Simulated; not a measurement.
# BiSb: band gap under strain, part 2 of 2

Plane waves, PAW.

### 6 -2.7 % equal strain in all directions: r2SCAN

File input.yaml:

```yaml
crystal:
  lattice:
    - [2.1587959413, 1.2463814178, 3.8162872014]
    - [-2.1587959413, 1.2463814178, 3.8162872014]
    - [0.0, -2.4927628356, 3.8162872014]
  atoms:
    - { symbol: Sb, position: [0.7642176686, 0.7642176686, 0.7642176686] }
    - { symbol: Bi, position: [0.2357809814, 0.2357809814, 0.2357809814] }
kpoints:
  mp_grid: { grid: [8, 8, 8] }
  band_path:
    path:
      - [0.0, 0.0, 0.0]
      - [-0.5, -0.5, -0.5]
      - [-0.5, -0.2377763215, -0.7622236785]
      - [-0.2377763215, 0.2377763215, -0.5]
      - [0.0, 0.0, -0.5]
      - [0.0, 0.3688881607, -0.3688881607]
      - [-0.3688881607, 0.0, -0.6311118393]
      - [-0.5, 0.0, -0.5]
      - [-0.5, -0.4475552643, -0.5524447357]
      - [0.207031, 0.227865, 0.365885]
      - [-0.011719, 0.010417, -0.5]
    npoints: 1
hamiltonian:
  xc: r2scan
scf:
  occupations: { method: fermi_dirac, width: 0.02 }
  n_extra_bands: 4
output:
  forces: true
  stress: true
  eigenvalues: true
```

Run with:

```
$ dft run input.yaml --threads 4 --pin off --max-ram 4608MiB --backend cpu --events-out ev --progress --plain --runs-dir out
```

Standard output, cut to the lines that bear on the results:

```text
Warning: RAYON_NUM_THREADS=4 ignored (pool sized by the plan → 4); use --threads N
scf.n_extra_bands = 4 over 15 filled bands (N_el = 30.0): the run solves 19 bands
[...]
Pseudopotentials: kind: paw
Pseudopotential: Sb, paw, valence charge 15, recommended cutoff 500 eV (meta_gga), Sb.paw
Pseudopotential: Bi, paw, valence charge 15, recommended cutoff 500 eV (meta_gga), Bi.paw
Functional definition: r2SCAN
[...]
Crystal: 2 atoms, lattice volume = 61.611 Å³
Basis set: ecut = 500 eV, 1567 PW (Γ), exchange–correlation on 144×144×144 points (64 copies of the dense FFT grid, shifted against one another)
Bands: 19, of which v1, the nominal top of the filled ones, is band 15 counted from 1 (14 counted from 0)
Symmetry: 6 space group operations
Space group: R3m (ITA 160), of the structure as read, at distance tolerance 3.9e-5 Å
k-points: 65 of 512 (time reversal used)
[...]
SCF iter   7: F=-18910.122488 eV  HF=-18910.122488 eV  |F-HF|=7.40e-9  |Δ(HF+E_count)|=   1.60e-8  Δρ=4.42e-6  dr2=6.45e-9  dr2_τ=2.70e-10  ethr=3.33e-10  ⟨swp⟩=5.3  Hψ=4594  notcnv=0
[...]
NSCF: frozen V_eff on 11 k-points
SCF converged after 7 iterations
Free energy (F): -18910.122488 eV
[...]
E sigma→0 (E₀):  -18910.122318 eV
Entropy (-TS):   -0.000340 eV (-0.170 meV/atom)
Fermi energy:    10.814731 eV
[...]
--- Forces (eV/Å), atoms counted from 1 ---
  atom   1  Sb    -0.00000000     0.00000000    -0.05082730
  atom   2  Bi     0.00000000    -0.00000000     0.05073170
[...]
--- Stress (GPa, compression-positive) ---
        5.343027      -0.000000      -0.000000
       -0.000000       5.343027      -0.000000
       -0.000000      -0.000000       4.071654
  P = ⅓ Tr σ = 4.9192 GPa (49.192 kbar)
--- Band table (eV; the first three rows and the last of 65) ---
  k-point 0: bands = ["-19.1166", "-19.1166", "-19.0931", "-19.0931", "-19.0825", "-13.1485", "-13.1485", "-13.1304", "-13.1302", "-13.1302", "-3.2330", "4.8626", "8.4854", "9.0796", "9.0796", "13.4340", "13.8747", "13.8747", "16.4418"]
[...]
```

It took 7.8 s on 4 threads of Intel Xeon at 2.70GHz, shared host; peak memory 0.65 GiB.

At the r2SCAN level the bands overlap by 0.12 eV: a metal or semimetal.

Stress along x, y, z: 5.34, 5.34, 4.07 GPa (compression positive).

### 7 -2.7 % equal strain in all directions: HSE06

Edit input.yaml of step 6 so:

```diff
@@ -9,3 +9,3 @@
 kpoints:
-  mp_grid: { grid: [8, 8, 8] }
+  mp_grid: { grid: [6, 6, 6] }
   band_path:
@@ -25,3 +25,3 @@
 hamiltonian:
-  xc: r2scan
+  xc: hse06
 scf:
```

Run with:

```
$ dft run input.yaml --threads 4 --pin off --max-ram 4608MiB --backend cpu --events-out ev --progress --plain --runs-dir out
```

Standard output, cut to the lines that bear on the results:

```text
Warning: output.stress: scf.convergence.dr2_threshold = 1e-7 eV (the SCF's general default) is looser than the 2e-10 eV advised for a printed stress (1e-10 eV for each atom of the cell: 2). What an SCF threshold leaves in a stress goes as its square root, and in the free energy as the [...]
Warning: output.stress: scf.exx.energy_threshold = 1e-6 eV is looser than the 2e-8 eV advised for a stress under a hybrid functional (1e-8 eV for each atom of the cell: 2). Every SCF of the exchange loop can meet its threshold on dr2 while the loop round them stops early: no threshold on [...]
Warning: RAYON_NUM_THREADS=4 ignored (pool sized by the plan → 4); use --threads N
scf.n_extra_bands = 4 over 15 filled bands (N_el = 30.0): the run solves 19 bands
[...]
[... 4 set-up lines as earlier in the session ...]
[...]
Crystal: 2 atoms, lattice volume = 61.611 Å³
Basis set: ecut = 420 eV, 1219 PW (Γ), exchange–correlation on 64×64×64 points (8 copies of the dense FFT grid, shifted against one another)
[...]
hybrid outer 2: dexx = +8.533e-7 eV, tail = 9.26e-9 eV, Δε = 2.20e-3 eV (about 5.40e-5 eV left of the loop's levels), ΔF = 7.66e-3 eV/Å (tail 9.64e-4)
NSCF: frozen V_eff on 11 k-points
hybrid SCF converged: 2 outer / 13 inner (+7 warm-up), last move |dexx| = 8.53e-7 eV, tail = 9.26e-9 eV
Stability not checked: this state was not tested for a lower state beside it, because the functional holds exact exchange (a hybrid, or Hartree-Fock), whose exchange loop this test does not read (fock_operator; see scf.lower_state_search)
Free energy (F): -18889.001981 eV
Frozen-core exchange: fock
[...]
E sigma→0 (E₀):  -18889.001457 eV
Entropy (-TS):   -0.001048 eV (-0.524 meV/atom)
Fermi energy:    10.676793 eV
[...]
--- Forces (eV/Å), atoms counted from 1 ---
  atom   1  Sb    -0.00000000     0.00000000     0.12512484
  atom   2  Bi     0.00000000    -0.00000000    -0.12524278
[...]
--- Stress (GPa, compression-positive) ---
        4.309264      -0.000000      -0.000000
       -0.000000       4.309264      -0.000000
       -0.000000      -0.000000       3.259935
  P = ⅓ Tr σ = 3.9595 GPa (39.595 kbar)
--- Band table (eV; the first three rows and the last of 32) ---
  k-point 0: bands = ["-20.8862", "-20.8862", "-20.8612", "-20.8612", "-20.8497", "-14.5066", "-14.5066", "-14.4817", "-14.4817", "-14.4806", "-4.1365", "4.4578", "8.2844", "8.9317", "8.9317", "13.6244", "14.1425", "14.1425", "16.4533"]
[...]
```

Run time: 2.4 min. Hardware: 4 threads of Intel Xeon at 2.70GHz, shared host; peak memory 2.2 GiB.

HSE06: no gap; the band counted as the lowest empty one dips 0.10 eV below the top of the last filled one.

### 8 What strain did

What follows sums up all 2 parts. Changes of volume or cell count from the first structure of part 1.

Least gap in eV (negative: overlap), with the change from the unstrained cell in brackets:

```
                                state  volume change (%)            PBE         r2SCAN          HSE06
+4.0 % equal strain in all directions              +12.5  -0.02 (+0.02)   0.09 (+0.05)   0.12 (+0.06)
-2.7 % equal strain in all directions               -7.8  -0.15 (-0.11)  -0.12 (-0.16)  -0.10 (-0.16)
```

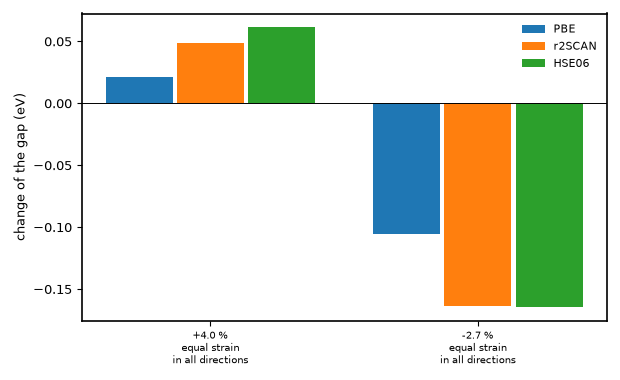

Change of the gap from the unstrained cell, by state and level of theory.

**Reading.** The largest move of the HSE06 gap in the table is -0.164 eV, under -2.7 % equal strain in all directions. PBE and HSE06 differ by 0.11 eV on the unstrained gap, and by at most 0.06 eV on its change. Under +4.0 % equal strain in all directions PBE gives no gap, or under 0.02 eV, while HSE06 has one. Spin-orbit coupling is left out of the table, though the cell holds Bi (Z = 83); in an element this heavy it can shift bands and gaps by tenths of an eV.
